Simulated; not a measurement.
GaAs (charge +0.2): single-point calculation

The run: single-point calculation of GaAs (2 atoms in the cell, total charge +0.2). Method and program: DFT PBE, scalar-relativistic, plane waves, PAW, no spin polarisation.

The structure derives from an entry of the Crystallography Open Database. Figures and captions count atoms from 1; the log counts them from 0 in places.

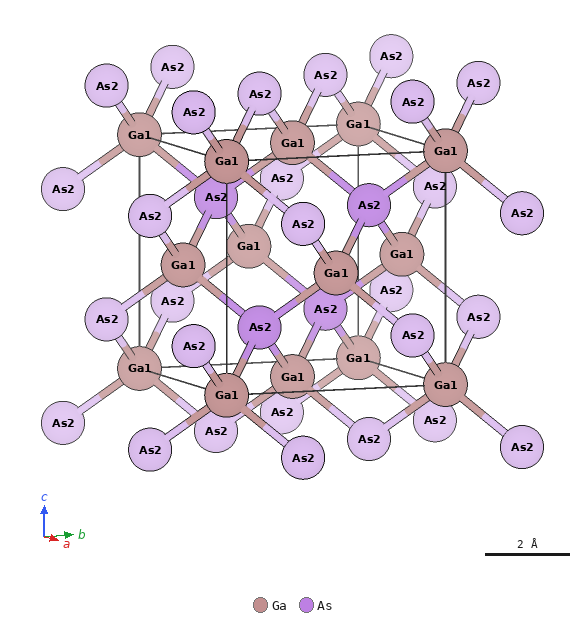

Fig. 1: The structure (ball-and-stick view of the cell 4 times as large as that of the calculation, set on its symmetry axes, seen slightly off an axis; neighbours outside the cell are drawn fainter; atoms are numbered from 1 in the order of the input). Near neighbours in the crystal (not all of them lie inside the picture): Ga has 4 As at 2.45 Å; As has 4 Ga at 2.45 Å.

### Input
```yaml
crystal:
  lattice:
    - [0.0, 2.82685, 2.82685]
    - [2.82685, 0.0, 2.82685]
    - [2.82685, 2.82685, 0.0]
  atoms:
    - { symbol: Ga, position: [0.0, 0.0, 0.0] }
    - { symbol: As, position: [0.25, 0.25, 0.25] }
total_charge: 0.2
basis:
  ecutwfc: 420
  fft_grid_basis: typed
kpoints:
  mp_grid: { grid: [10, 10, 10] }
hamiltonian:
  xc: pbe
scf:
  occupations: { method: gaussian, width: 0.05 }
output:
  forces: true
  stress: true
  eigenvalues: true
  bader: true
  write_density: true
  volumetric_format: npy
```

Hardware: 1 thread of Arm Neoverse V2, 24 GiB of memory available, shared host.

Run as:
```bash
dft run input.yaml --threads 1 --pin off --max-ram 2560MiB --backend cpu --events-out ev --progress --plain --runs-dir out
```

### What the program printed
```
Engine: dft, aarch64-unknown-linux-gnu
Pseudopotentials: kind: paw
Pseudopotential: Ga, paw, valence charge 13, recommended cutoff 420 eV (normal), Ga.paw
Pseudopotential: As, paw, valence charge 15, recommended cutoff 420 eV (normal), As.paw
Functional definition: PBE
  parameter kappa = 0.804
  parameter beta = 0.06672455060314922
  exchange = pbe_x(kappa = kappa, mu = beta*pi^2/3)
  correlation = pbe_c(beta = beta)
Crystal: 2 atoms, lattice volume = 45.179 Å³
Basis set: ecut = 420 eV, 893 PW (Γ), exchange–correlation on 54×54×54 points (8 copies of the dense FFT grid, shifted against one another)
Bands: 18, of which v1, the nominal top of the filled ones, is band 14 counted from 1 (13 counted from 0)
Symmetry: 24 space group operations
Space group: F-43m (ITA 216), of the structure as read, at distance tolerance 3.6e-5 Å
k-points: 47 of 1000 (time reversal used)
Non-local potential: Ga, projectors of the file, l = 0: 2, l = 1: 2, l = 2: 3, l = 3: 1
Non-local potential: As, projectors of the file, l = 0: 2, l = 1: 2, l = 2: 3, l = 3: 1
PAW form: soft (Blöchl's): semilocal exchange-correlation on the pseudo side does not see the compensation charge
PAW one-centre angular grid: Ga, 590 points (default); XC on 64 Gauss nodes
PAW one-centre angular grid: As, 590 points (default); XC on 64 Gauss nodes
Initial density: superposition of atomic densities (neutral atoms scaled as one to the charged cell's electrons: chi_scale 0, normalization atom), corrected by the library's trained network
Initial wavefunctions: pseudopotential atomic-orbital guess
Functional: x = pbe(κ = 0.804, μ = 0.2195149727645171), c = pbe(β = 0.06672455060314922)
SCF iter   1: F=—  HF=-8641.482442 eV  |F-HF|=—  |Δ(HF+E_count)|=         —  Δρ=2.68e-2  dr2=1.97e-1  ethr=1.77e-3  ⟨swp⟩=5.7  Hψ=4061  notcnv=0
preconditioner: auto → LDOS  [insulator: Δε(μ)=0.270 eV  Ē_g=16.209 eV  σ=0.050 eV  W_gap=0.56  n_scr=14 (ndim 8)  ℏωp=23.3 eV  f_vac=0.086  D(μ)=1.01/eV (n_scr^D=8)  ε∞_Penn≈3.1  β→1.0]
SCF iter   2: F=—  HF=-8641.462969 eV  |F-HF|=—  |Δ(HF+E_count)|=   1.95e-2  Δρ=2.06e-2  dr2=9.95e-2  ethr=7.09e-4  ⟨swp⟩=3.2  Hψ=2021  notcnv=0  defer=9
SCF iter   3: F=—  HF=-8641.388890 eV  |F-HF|=—  |Δ(HF+E_count)|=   7.41e-2  Δρ=3.39e-3  dr2=3.94e-3  ethr=3.58e-4  ⟨swp⟩=2.6  Hψ=1523  notcnv=0  defer=9
SCF iter   4: F=—  HF=-8641.385455 eV  |F-HF|=—  |Δ(HF+E_count)|=   3.43e-3  Δρ=5.81e-4  dr2=1.27e-4  ethr=1.42e-5  ⟨swp⟩=2.0  Hψ=1450  notcnv=0  defer=9
SCF iter   5: F=—  HF=-8641.385607 eV  |F-HF|=—  |Δ(HF+E_count)|=   1.52e-4  Δρ=1.50e-4  dr2=1.64e-5  ethr=4.57e-7  ⟨swp⟩=2.0  Hψ=1484  notcnv=0  defer=9
SCF iter   6: F=—  HF=-8641.385584 eV  |F-HF|=—  |Δ(HF+E_count)|=   2.30e-5  Δρ=3.60e-5  dr2=2.74e-7  ethr=5.89e-8  ⟨swp⟩=2.0  Hψ=1490  notcnv=0  defer=9
SCF iter   7: F=-8641.385584 eV  HF=-8641.385584 eV  |F-HF|=6.37e-8  |Δ(HF+E_count)|=   2.44e-7  Δρ=9.36e-6  dr2=4.26e-8  ethr=3.60e-10  ⟨swp⟩=5.7  Hψ=3971  notcnv=0
SCF 1 converged in 7 iterations: F = -8641.385584 eV  dr2 = 4.26e-8
  greatest PAW one-centre occupation: 0.999 electrons in one spin orbital (limit 2), on the As atom at site 1 (counted from 0), in its partial waves of l = 2
SCF converged after 7 iterations
Free energy (F): -8641.385584 eV
Harris-Foulkes:  -8641.385584 eV  (|F-HF|=6.37e-8)
Internal energy: -8641.384307 eV  (E = F + TS)
E sigma→0 (E₀):  -8641.384945 eV
Entropy (-TS):   -0.001277 eV (-0.639 meV/atom)
Fermi energy:    7.368180 eV
--- Per-component energies (eV) ---
  E_band       = -315.943657
  E_kinetic    = 216.773448
  E_local      = -3913.215772  (includes V_loc(G=0)·N_el)
  E_nonlocal   = -246.045271
  E_hartree    = 1970.448871
  E_xc         = -146.407830
  E_vxc        = -134.793154  (∫ρ·V_xc dr)
  E_paw        = -3824.209828  (= ΣΔE_a)
  E_vpaw       = -179.564072  (= ΣTr[D̂ρ^β])
  E_aug_tail   = -0.000138  (compensation charges beyond the density's cutoff)
  E_ewald      = -2698.727786
  E_smearing   = -0.001277  (= −TS)
  E_closure    = 0.000000  (closes the sum)
  E_deformation_potential = 2.829513  (in the stress; not in F)
  Σ components = -8641.385584   (vs F -8641.385584, Δ=0.00e0)
--- Forces (eV/Å), atoms counted from 1 ---
  atom   1  Ga     0.00000000    -0.00000000    -0.00000000
  atom   2  As    -0.00000000    -0.00000000     0.00000000
  max |Σ_I F_I| component: 2.01e-16 eV/Å
--- Stress (GPa, compression-positive) ---
        4.073771       0.000000      -0.000000
       -0.000000       4.073771       0.000000
       -0.000000       0.000000       4.073771
  P = ⅓ Tr σ = 4.0738 GPa (40.738 kbar)
--- Band table (eV; the first three rows and the last of 47) ---
  k-point 0: bands = ["-27.1587", "-27.1587", "-27.1587", "-27.1487", "-27.1487", "-6.6182", "-6.6182", "-6.6182", "-6.5374", "-6.5374", "-4.5822", "8.1294", "8.1294", "8.1294", "8.6770", "11.9649", "11.9649", "11.9649"]
  k-point 1: bands = ["-27.1587", "-27.1586", "-27.1586", "-27.1487", "-27.1487", "-6.6277", "-6.6159", "-6.6159", "-6.5375", "-6.5375", "-4.4652", "6.6393", "7.9752", "7.9752", "9.6395", "12.1962", "12.1962", "12.2099"]
  k-point 2: bands = ["-27.1586", "-27.1584", "-27.1584", "-27.1486", "-27.1486", "-6.6506", "-6.6101", "-6.6101", "-6.5375", "-6.5375", "-4.1301", "4.8684", "7.6400", "7.6400", "9.7781", "12.6533", "12.6533", "13.3620"]
  k-point 46: bands = ["-27.1586", "-27.1578", "-27.1569", "-27.1489", "-27.1481", "-6.7231", "-6.5846", "-6.5734", "-6.5499", "-6.5325", "-2.0726", "1.5425", "4.7351", "4.9147", "12.1733", "12.2399", "14.5410", "14.9339"]
--- Bader charges: 2 sites ---
  site symbol  charge [e]  shift [e]
     0     Ga      0.7235     0.0005
     1     As     -0.5235     0.0005
  estimated error of the sums over rays = 3.7e-4 e
```

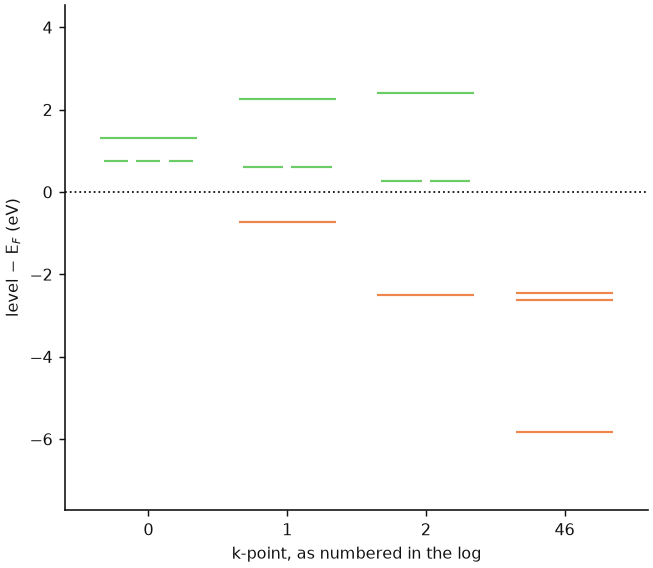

Fig. 2: Kohn–Sham levels near the Fermi level (dotted) at the few k-points that the log prints; levels within 0.02 eV of each other stand side by side. The system is metallic on the full mesh.

### Key numbers

```csv
quantity,value
outcome,converged
space group (tolerance 0.01 Å),F-43m (216)
electrons treated,27.800
free energy,−8641.3856 eV
Fermi energy,7.368 eV
gap on the k-point mesh,none (metallic)
pressure,4.07 GPa
largest force (length of the vector),under 0.001 eV/Å
wall time,19 s
peak memory,0.34 GiB
```
